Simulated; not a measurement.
**Field-gradient calculation, with input and output: La2Zr2O7 (part 1 of 2)**

- system: La2Zr2O7 (Fd-3m, 22 atoms in the cell)
- method: DFT, PBE, plane-wave PAW, default files, scalar-relativistic, no spin polarisation

The structure derives from an entry of the Crystallography Open Database. Figures and captions count atoms from 1; the log counts them from 0 in places.

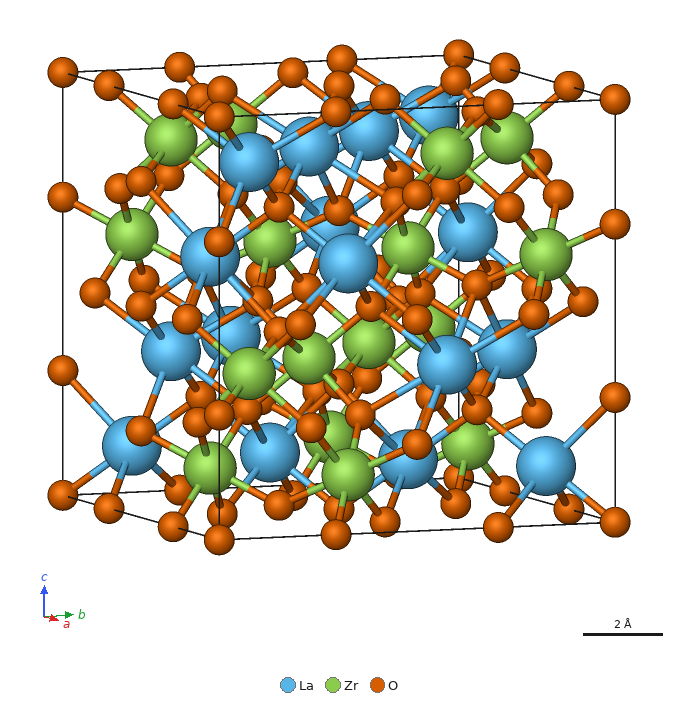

Fig. 1: The structure (ball-and-stick view of the cell 4 times as large as that of the calculation, set on its symmetry axes, seen slightly off an axis).

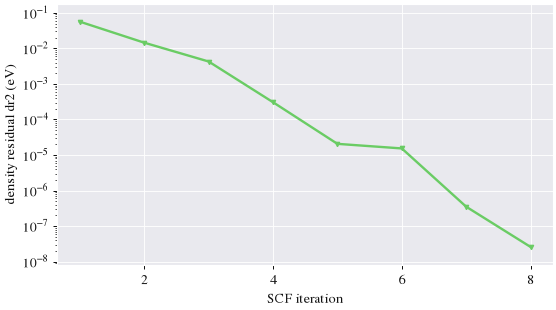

Fig. 2: Convergence of the self-consistent field: density residual dr2 against the SCF iteration. The residual falls at every step.

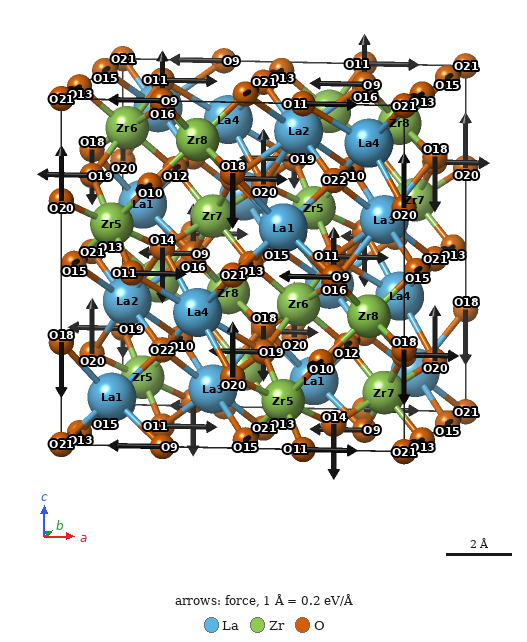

Fig. 3: Forces on the atoms as black arrows (ball-and-stick view of the cell 4 times as large as that of the calculation, set on its symmetry axes, seen slightly off an axis; atoms are numbered from 1 in the order of the input). The largest act on O9, O10, O11, O12, O13, O14 and 6 more (0.35 eV/Å). The geometry is not a stationary point of this energy.

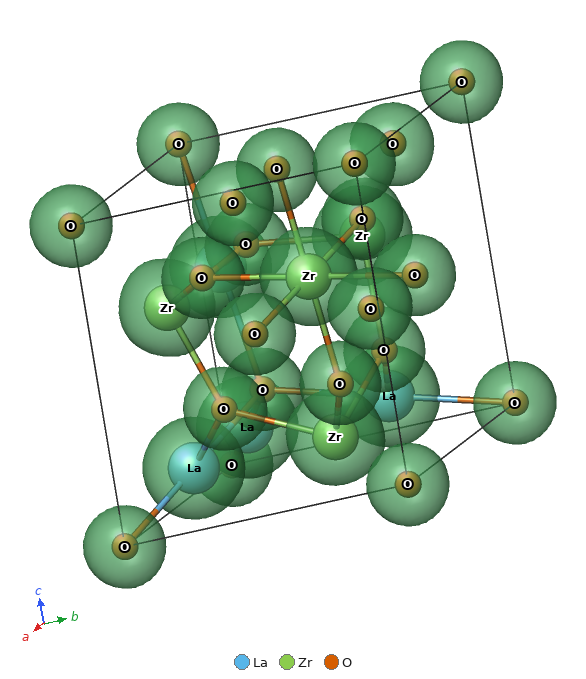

Fig. 4: Isosurface of the valence pseudo-density at 1 e/Å³ (green), seen slightly off an axis. Sticks mark near contacts. The outline is the calculation cell. At this value the density breaks into separate islands; it holds about 65 % of the electrons treated as valence (semicore included). It is pinched off along the Zr–O (2.09 Å), La–O (2.34 Å) and La–O (2.65 Å) contacts. On the grid the lowest density along these lines, outside the cores, is 0.66 e/Å³ (Zr–O, 2.09 Å), 0.48 e/Å³ (La–O, 2.34 Å) and 0.25 e/Å³ (La–O, 2.65 Å). In a PAW calculation such maps are meaningful between the atoms, not at the nuclei.

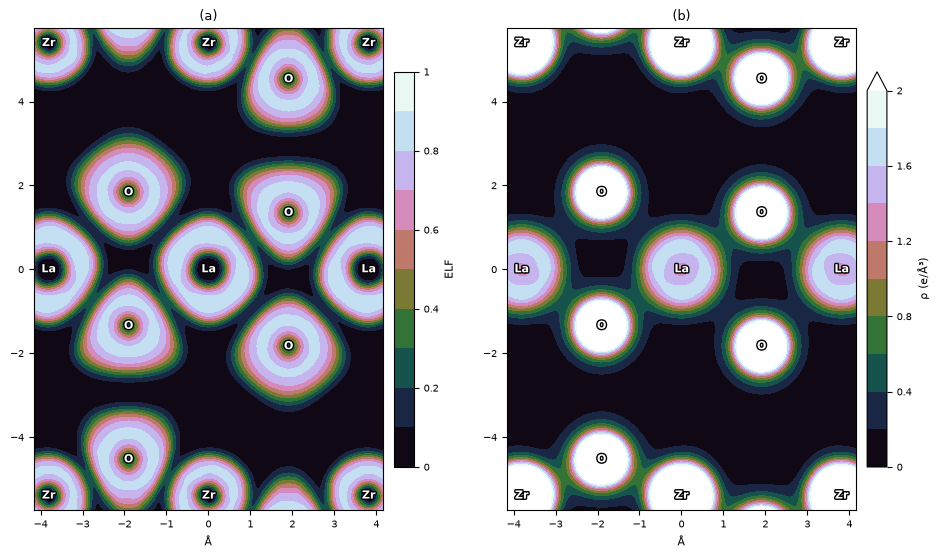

Fig. 5: (a) ELF; (b) valence electron density on the (11̄0) plane of the calculation cell. The section cuts through La, Zr and O sites. Zr–O (2.09 Å): ρ is about 0.69 e/Å³ halfway; the ELF peaks at about 0.85 in the valence shell of O, 0.6 Å from its nucleus, and drops to about 0.20 between the two atoms. La–O (2.34 Å): ρ is about 0.54 e/Å³ halfway; the ELF is about 0.30 at the midpoint. La–O (2.65 Å): ρ is about 0.28 e/Å³ halfway; the ELF is about 0.15 at the midpoint, as expected for two separate closed shells. Away from the nuclei the density in this plane falls to 0.02 e/Å³ at its lowest. The strong features right at La and Zr lie inside the PAW spheres (semicore, d or f shells) and say nothing about bonding.

These pictures come from the run below.

Input file:
```yaml
crystal:
  lattice:
    - [0.0, 5.393, 5.393]
    - [5.393, 0.0, 5.393]
    - [5.393, 5.393, 0.0]
  atoms:
    - { symbol: La, position: [0.125, 0.125, 0.125] }
    - { symbol: La, position: [0.625, 0.125, 0.125] }
    - { symbol: La, position: [0.125, 0.125, 0.625] }
    - { symbol: La, position: [0.125, 0.625, 0.125] }
    - { symbol: Zr, position: [0.625, 0.625, 0.625] }
    - { symbol: Zr, position: [0.125, 0.625, 0.625] }
    - { symbol: Zr, position: [0.625, 0.625, 0.125] }
    - { symbol: Zr, position: [0.625, 0.125, 0.625] }
    - { symbol: O, position: [0.705, 0.295, 0.295] }
    - { symbol: O, position: [0.545, 0.955, 0.545] }
    - { symbol: O, position: [0.295, 0.705, 0.705] }
    - { symbol: O, position: [0.955, 0.545, 0.955] }
    - { symbol: O, position: [0.295, 0.705, 0.295] }
    - { symbol: O, position: [0.545, 0.545, 0.955] }
    - { symbol: O, position: [0.705, 0.295, 0.705] }
    - { symbol: O, position: [0.955, 0.955, 0.545] }
    - { symbol: O, position: [0.545, 0.955, 0.955] }
    - { symbol: O, position: [0.295, 0.295, 0.705] }
    - { symbol: O, position: [0.955, 0.545, 0.545] }
    - { symbol: O, position: [0.705, 0.705, 0.295] }
    - { symbol: O, position: [0.0, 0.0, 0.0] }
    - { symbol: O, position: [0.25, 0.25, 0.25] }
kpoints:
  mp_grid: { grid: [4, 4, 4] }
scf:
  occupations: { method: fermi_dirac, width: 0.01 }
hamiltonian:
  xc: pbe
  pseudopotentials: { kind: paw }
output:
  forces: true
  stress: true
  populations: true
  efg:
    quadrupole_moments_barn: { La: 0.206, Zr: -0.176, O: -0.02558 }
    contact_densities: true
  write_density: true
  write_potential: true
  elf: true
  volumetric_format: npy
```

Run as:
```bash
dft run input.yaml --threads 4 --pin off --max-ram 8192MiB --backend cpu --events-out ev --progress --plain --runs-dir out
```

Output:
```
La: projections on atomic orbitals take those of the free atom [Kr 4d10] 4f0 5s2 5p6 5d1 6s2, of charge +0.00 (hamiltonian.pseudopotentials.projection_atoms); the dataset's partial waves leave at most 1.9e-5 of an orbital's norm unspanned inside its sphere
Zr, La: output.efg is read without spin–orbit coupling, which moves field gradients at and beside such atoms by some per cent and up to a factor of two; PAW files take it under magnetization.noncollinear and magnetization.spin_orbit
Engine: dft, aarch64-unknown-linux-gnu
Pseudopotentials: kind: paw
Pseudopotential: La, paw, valence charge 11, recommended cutoff 420 eV (normal), La.paw
Pseudopotential: Zr, paw, valence charge 12, recommended cutoff 420 eV (normal), Zr.paw
Pseudopotential: O, paw, valence charge 6, recommended cutoff 420 eV (normal), O.paw
Functional definition: PBE
  parameter kappa = 0.804
  parameter beta = 0.06672455060314922
  exchange = pbe_x(kappa = kappa, mu = beta*pi^2/3)
  correlation = pbe_c(beta = beta)
Crystal: 22 atoms, lattice volume = 313.705 Å³
Basis set: ecut = 420 eV, 6183 PW (Γ), exchange–correlation on 108×108×108 points (8 copies of the dense FFT grid, shifted against one another)
Bands: 110, of which v1, the nominal top of the filled ones, is band 88 counted from 1 (87 counted from 0)
Symmetry: 48 space group operations
Space group: Fd-3m (ITA 227), of the structure as read, at distance tolerance 6.8e-5 Å
k-points: 8 of 64
Non-local potential: La, projectors of the file, l = 0: 3, l = 1: 2, l = 2: 2, l = 3: 3
Non-local potential: Zr, projectors of the file, l = 0: 3, l = 1: 2, l = 2: 2, l = 3: 2
Non-local potential: O, projectors of the file, l = 0: 2, l = 1: 2, l = 2: 1
PAW form: soft (Blöchl's): semilocal exchange-correlation on the pseudo side does not see the compensation charge
PAW one-centre angular grid: La, 590 points (default); XC on 64 Gauss nodes
PAW one-centre angular grid: Zr, 590 points (default); XC on 64 Gauss nodes
PAW one-centre angular grid: O, 110 points (default); XC on 64 Gauss nodes
Initial density: superposition of atomic densities (neutral atoms: chi_scale 0, normalization atom), corrected by the library's trained network
Initial wavefunctions: pseudopotential atomic-orbital guess
Functional: x = pbe(κ = 0.804, μ = 0.2195149727645171), c = pbe(β = 0.06672455060314922)
SCF iter   1: F=—  HF=-49722.041215 eV  |F-HF|=—  |Δ(HF+E_count)|=         —  Δρ=2.65e-3  dr2=5.66e-2  ethr=1.77e-3  ⟨swp⟩=5.5  Hψ=3360  notcnv=0
preconditioner: auto → Resta (q_TF=auto, 2.478 Å⁻¹)  ε∞=4.4  [insulator: Δε(μ)=4.234 eV  Ē_g=14.466 eV  σ=0.010 eV  W_gap=1.00  n_scr=64 (ndim 8)  ℏωp=26.5 eV  f_vac=0.026  D(μ)=0.00/eV (n_scr^D=0)  ε∞_Penn≈4.4]
SCF iter   2: F=—  HF=-49722.033119 eV  |F-HF|=—  |Δ(HF+E_count)|=   8.10e-3  Δρ=1.52e-3  dr2=1.45e-2  ethr=3.22e-5  ⟨swp⟩=3.2  Hψ=1752  notcnv=0  defer=131
SCF iter   3: F=—  HF=-49722.032045 eV  |F-HF|=—  |Δ(HF+E_count)|=   1.07e-3  Δρ=1.03e-3  dr2=4.28e-3  ethr=8.25e-6  ⟨swp⟩=4.4  Hψ=1437  notcnv=0  defer=131
SCF iter   4: F=—  HF=-49722.031289 eV  |F-HF|=—  |Δ(HF+E_count)|=   7.56e-4  Δρ=3.02e-4  dr2=3.06e-4  ethr=2.43e-6  ⟨swp⟩=3.0  Hψ=1355  notcnv=0  defer=131
SCF iter   5: F=—  HF=-49722.031324 eV  |F-HF|=—  |Δ(HF+E_count)|=   3.50e-5  Δρ=8.26e-5  dr2=2.06e-5  ethr=1.74e-7  ⟨swp⟩=2.0  Hψ=1443  notcnv=0  defer=131
SCF iter   6: F=—  HF=-49722.031166 eV  |F-HF|=—  |Δ(HF+E_count)|=   1.58e-4  Δρ=7.76e-5  dr2=1.53e-5  ethr=1.17e-8  ⟨swp⟩=2.0  Hψ=1483  notcnv=0  defer=131
SCF iter   7: F=—  HF=-49722.031164 eV  |F-HF|=—  |Δ(HF+E_count)|=   2.45e-6  Δρ=9.85e-6  dr2=3.50e-7  ethr=8.67e-9  ⟨swp⟩=2.0  Hψ=1241  notcnv=0  defer=131
SCF iter   8: F=-49722.031164 eV  HF=-49722.031164 eV  |F-HF|=2.03e-8  |Δ(HF+E_count)|=   2.35e-7  Δρ=2.92e-6  dr2=2.58e-8  ethr=5.68e-11  ⟨swp⟩=16.8  Hψ=7134  notcnv=0
SCF 1 converged in 8 iterations: F = -49722.031164 eV  dr2 = 2.58e-8
  greatest PAW one-centre occupation: 0.995 electrons in one spin orbital (limit 2), on the Zr atom at site 7 (counted from 0), in its partial waves of l = 0
SCF converged after 8 iterations
Free energy (F): -49722.031164 eV
Harris-Foulkes:  -49722.031164 eV  (|F-HF|=2.03e-8)
Internal energy: -49722.031164 eV  (E = F + TS)
E sigma→0 (E₀):  -49722.031164 eV
Fermi energy:    11.610789 eV
--- Per-component energies (eV) ---
  E_band       = -458.308637
  E_kinetic    = 4577.233396
  E_local      = -8813.548753  (includes V_loc(G=0)·N_el)
  E_nonlocal   = 1358.269076
  E_hartree    = 3092.887397
  E_xc         = -2253.741486
  E_vxc        = -2693.462758  (∫ρ·V_xc dr)
  E_paw        = -35692.568031  (= ΣΔE_a)
  E_vpaw       = -1072.608213  (= ΣTr[D̂ρ^β])
  E_aug_tail   = 0.034367  (compensation charges beyond the density's cutoff)
  E_ewald      = -11990.597130
  E_smearing   = -0.000000  (= −TS)
  E_closure    = -0.000000  (closes the sum)
  Σ components = -49722.031164   (vs F -49722.031164, Δ=0.00e0)
--- Forces (eV/Å), atoms counted from 1 ---
  atom   1  La     0.00000000     0.00000000     0.00000000
  atom   2  La     0.00000000     0.00000000     0.00000000
  atom   3  La     0.00000000     0.00000000    -0.00000000
  atom   4  La     0.00000000     0.00000000     0.00000000
  atom   5  Zr     0.00000000     0.00000000    -0.00000000
  atom   6  Zr     0.00000000    -0.00000000     0.00000000
  atom   7  Zr     0.00000000     0.00000000     0.00000000
  atom   8  Zr     0.00000000    -0.00000000    -0.00000000
  atom   9  O     -0.34789785     0.00000000    -0.00000000
  atom  10  O      0.00000000    -0.34789785    -0.00000000
  atom  11  O      0.34789785    -0.00000000    -0.00000000
  atom  12  O     -0.00000000     0.34789785    -0.00000000
  atom  13  O     -0.00000000    -0.34789785     0.00000000
  atom  14  O      0.00000000    -0.00000000    -0.34789785
  atom  15  O     -0.00000000     0.34789785     0.00000000
  atom  16  O     -0.00000000    -0.00000000     0.34789785
  atom  17  O      0.34789785     0.00000000    -0.00000000
  atom  18  O      0.00000000     0.00000000    -0.34789785
  atom  19  O     -0.34789785     0.00000000     0.00000000
  atom  20  O      0.00000000     0.00000000     0.34789785
  atom  21  O      0.00000000     0.00000000    -0.00000000
  atom  22  O      0.00000000    -0.00000000    -0.00000000
  max |Σ_I F_I| component: 1.13e-16 eV/Å
--- Stress (GPa, compression-positive) ---
        4.074729       0.000000       0.000000
        0.000000       4.074729      -0.000000
       -0.000000       0.000000       4.074729
  P = ⅓ Tr σ = 4.0747 GPa (40.747 kbar)
```

The run behind this (22 atoms in its input) needed 22 s on 4 threads of Arm Neoverse N1, with a peak memory of 1.3 GiB. The host was shared with other jobs. The program was a development build.
